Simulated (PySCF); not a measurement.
# USVWN5/STO-3G run of GeH2F (SMILES [F][GeH2])

What is the vertical doublet–quartet gap of GeH2F at USVWN5/STO-3G? Input form: a Python script.

The calculation is run with PySCF 2.14.0.

8 further runs of the same task are left out: 2 that didn't finish, 6 set aside as unsound or not needed.

**1. Starting point**

GeH2F: 4 atoms, total charge 0, spin state doublet. SMILES: `[F][GeH2]`. Geometry: relaxed at PBE0-D4/def2-TZVP.

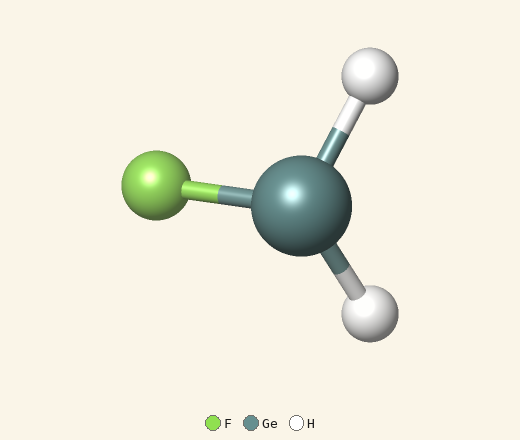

Viewed from a chosen angle; fluorine green, germanium teal, hydrogen white.

**2. A single-point energy at USVWN5/STO-3G**

calc.py

```python
# [F][GeH2]
from pyscf import gto, dft

mol = gto.M(
    atom='''
F        0.138200      -0.585400       1.442000
Ge       0.305700      -0.223200      -0.257100
H       -1.078800      -0.527800      -0.882000
H        0.690400       1.276000      -0.323100
''',
    max_memory=1860,
    spin=1,
    basis='sto-3g',
    verbose=4,
)

mf = dft.UKS(mol, xc='svwn')
mf.grids.level = 5
mf.conv_tol = 1e-10
mf.kernel()
if not mf.converged:
    mf = mf.newton().run(mf.mo_coeff, mf.mo_occ)

energy = mf.e_tot
print('E = %.10f Eh' % energy)
```

The run is started by

```
$ OMP_NUM_THREADS=1 python calc.py
```

Log:

```text
PySCF version 2.14.0

[INPUT] num. atoms = 4
[INPUT] num. electrons = 43
[INPUT] charge = 0
[INPUT] spin (= nelec alpha-beta = 2S) = 1
[INPUT] symmetry False subgroup None
[INPUT] Mole.unit = angstrom
[INPUT] Symbol           X                Y                Z      unit          X                Y                Z       unit  Magmom
[INPUT]  1 F      0.138200000000  -0.585400000000   1.442000000000 AA    0.261160150415  -1.106245673320   2.724985071623 Bohr   0.0
[INPUT]  2 Ge     0.305700000000  -0.223200000000  -0.257100000000 AA    0.577689276280  -0.421786871003  -0.485848586626 Bohr   0.0
[INPUT]  3 H     -1.078800000000  -0.527800000000  -0.882000000000 AA   -2.038636543181  -0.997397448545  -1.666738441866 Bohr   0.0
[INPUT]  4 H      0.690400000000   1.276000000000  -0.323100000000 AA    1.304666916400   2.411290534945  -0.610570510847 Bohr   0.0

nuclear repulsion = 113.015982888999
number of shells = 13
number of NR pGTOs = 75
number of NR cGTOs = 25
basis = sto-3g
ecp = {}

******** <class 'pyscf.dft.uks.UKS'> ********
method = UKS
initial guess = minao
damping factor = 0
level_shift factor = 0
DIIS = <class 'pyscf.scf.diis.CDIIS'>
diis_start_cycle = 1
diis_space = 8
diis_damp = 0
SCF conv_tol = 1e-10
SCF conv_tol_grad = None
SCF max_cycles = 50
direct_scf = True
direct_scf_tol = 1e-13
number electrons alpha = 22  beta = 21
XC library pyscf.dft.libxc version 7.0.0
    S. Lehtola, C. Steigemann, M. J.T. Oliveira, and M. A.L. Marques.,  SoftwareX 7, 1–5 (2018)
XC functionals = svwn
    P. A. M. Dirac.,  Math. Proc. Cambridge Philos. Soc. 26, 376 (1930)
    F. Bloch.,  Z. Phys. 57, 545 (1929)
    S. H. Vosko, L. Wilk, and M. Nusair.,  Can. J. Phys. 58, 1200 (1980)
radial grids:
    Treutler-Ahlrichs [JCP 102, 346 (1995); DOI:10.1063/1.469408] (M4) radial grids

becke partition: Becke, JCP 88, 2547 (1988); DOI:10.1063/1.454033
pruning grids: <function nwchem_prune>
grids dens level: 5
symmetrized grids: False
atomic radii adjust function: <function treutler_atomic_radii_adjust>
small_rho_cutoff = 0
Set gradient conv threshold to 1e-05
tot grids = 135696
init E= -2146.26325089228
[... the frontier-level lines of each cycle are left out ...]

cycle= 1 E= -2148.45510348274  delta_E= -2.19  |g|= 0.283  |ddm|= 1.63



cycle= 2 E= -2147.70545856182  delta_E= 0.75  |g|= 1.03  |ddm|= 2.24
cycle= 3 E= -2148.35680693869  delta_E= -0.651  |g|=  0.5  |ddm|=  1.8
cycle= 4 E= -2148.5367999144  delta_E= -0.18  |g|= 0.0484  |ddm|= 0.767
cycle= 5 E= -2148.53868941966  delta_E= -0.00189  |g|= 0.0214  |ddm|= 0.163
cycle= 6 E= -2148.53923433491  delta_E= -0.000545  |g|= 0.00646  |ddm|= 0.0807
cycle= 7 E= -2148.53927909072  delta_E= -4.48e-05  |g|= 0.000564  |ddm|= 0.0203
cycle= 8 E= -2148.5392793887  delta_E= -2.98e-07  |g|= 5.75e-05  |ddm|= 0.00142
cycle= 9 E= -2148.53927939278  delta_E= -4.08e-09  |g|= 8.49e-06  |ddm|= 0.000186
cycle= 10 E= -2148.53927939287  delta_E= -9.05e-11  |g|= 7.15e-07  |ddm|= 2.56e-05
Extra cycle  E= -2148.53927939287  delta_E= -4.09e-12  |g|= 1.2e-06  |ddm|= 6.03e-06
converged SCF energy = -2148.53927939287  <S^2> = 0.75024066  2S+1 = 2.0002406
E = -2148.5392793929 Eh
```

Wall time 4.5 s (1 thread of AMD EPYC 7R43 (Zen 3), shared host); peak memory 0.14 GiB.

**3. The quartet**

run.py

```python
from pyscf import gto, dft

system = gto.M(
    atom='''
F      0.138200    -0.585400     1.442000
Ge     0.305700    -0.223200    -0.257100
H     -1.078800    -0.527800    -0.882000
H      0.690400     1.276000    -0.323100
''',
    verbose=3,
    basis='sto-3g',
    max_memory=1860,
    spin=3,
)

calc0 = dft.UKS(system)
calc0.xc = 'svwn'
calc0.conv_tol = 1e-10
calc0.grids.level = 5
calc0.kernel()
if not calc0.converged:
    calc0 = calc0.newton().run(calc0.mo_coeff, calc0.mo_occ)

etot = calc0.e_tot
print('Final energy', etot)
```

The run is started by

```
$ OMP_NUM_THREADS=1 python run.py
```

Log:

```text
WARN: HOMO -0.188511010299432 >= LUMO -0.516294228331317

WARN: HOMO 0.249283046206202 >= LUMO 0.213480347204328

WARN: HOMO 0.207324153158969 >= LUMO 0.0256506394693553

WARN: HOMO 0.160377196632659 >= LUMO -0.078707273429973

WARN: HOMO 0.165689883229951 >= LUMO -0.0957219054119906

WARN: HOMO 0.154569815505793 >= LUMO -0.122596133310728

WARN: HOMO 0.150791530015098 >= LUMO -0.1306413351692

WARN: HOMO 0.152509864151337 >= LUMO -0.131531376352471

WARN: HOMO 0.151983583910454 >= LUMO -0.131375272959829

WARN: HOMO 0.152478629003998 >= LUMO -0.130362254642279

WARN: HOMO 0.152322901336673 >= LUMO -0.130694023682654

WARN: HOMO 0.152326312441411 >= LUMO -0.130685941920529

WARN: HOMO 0.152325663893118 >= LUMO -0.130686391782561

WARN: HOMO 0.152325348305605 >= LUMO -0.130686865226454

WARN: HOMO 0.152325174959615 >= LUMO -0.130687251463368

WARN: HOMO 0.152325208373127 >= LUMO -0.130687296150745

converged SCF energy = -2148.27146468875  <S^2> = 3.750304  2S+1 = 4.000152
Final energy -2148.271464688755
```

It took 6.9 s on 1 thread of AMD EPYC 7R43 (Zen 3), shared host; peak memory 0.13 GiB.

**4. Outcome**

At USVWN5/STO-3G:

| quantity | value |
| --- | --- |
| doublet: total energy | -2148.53928 Eh |
| doublet: dipole moment | 0.44 D |
| doublet: HOMO energy (highest over α and β) | -1.66 eV |
| doublet: LUMO energy (lowest over α and β) | -0.74 eV |
| doublet: ⟨S²⟩ | 0.750 |
| quartet: total energy | -2148.27146 Eh |
| quartet: dipole moment | 0.64 D |
| quartet: ⟨S²⟩ | 3.750 |
| vertical energy of the quartet above the doublet | 7.288 eV |

In words: At this shape the quartet lies 7.29 eV (703 kJ/mol) above the doublet. In a minimal basis such a difference can be off by several eV, whatever the method. Mulliken charges (doublet) run from -0.11 on F1 to +0.21 on Ge2.
